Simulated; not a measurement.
# Light absorbed by a sheet of CdF₂

A sheet of CdF₂, a = 3.862 Å in the plane. Its cell was built from a single layer of CdCl₂, with all Cl replaced by F. The program computed the response with PBE, from independent transitions between the bands, on a mesh of 14 × 14 × 1 k-points, with Gaussian lines of 0.25 eV full width. The curve is for a free sheet in a vacuum, with light falling on it at a right angle.

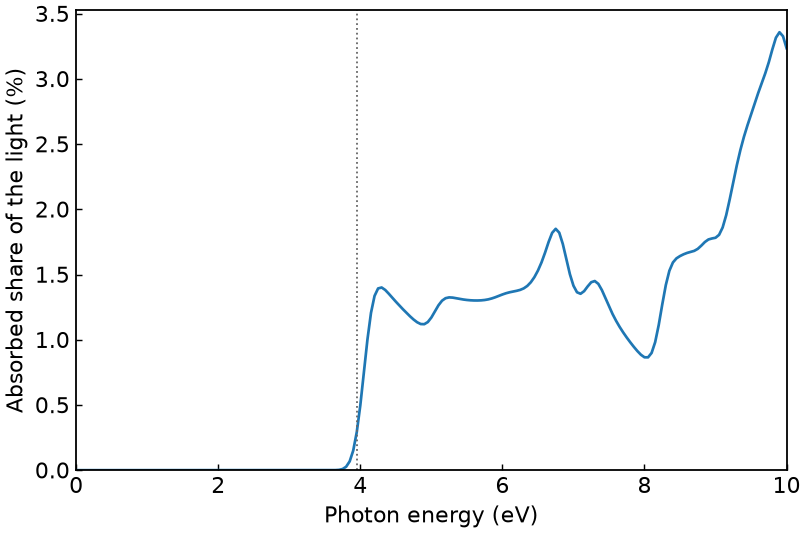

The dotted line marks the smallest vertical gap on the mesh, 3.95 eV. In the range drawn absorption is largest at the end of the plot, with 3.4 %. The first maximum lies at 4.3 eV with 1.4 %. At 5 eV it absorbs 1.2 %.

The attraction between electron and hole, which binds excitons especially strongly in sheets, is left out. Local fields are left out too. PBE as a rule gives too small a gap, which the missing attraction, strong in sheets, offsets in part. Whether the sheet is stable in this form isn't tested.

Measured cost: 32 s on 4 threads of Arm Neoverse V1, shared host (SCF and optical response, PBE, CdF2, 3 atoms, k-mesh 6×6×1, cutoff 420 eV, dense mesh 14×14×1).
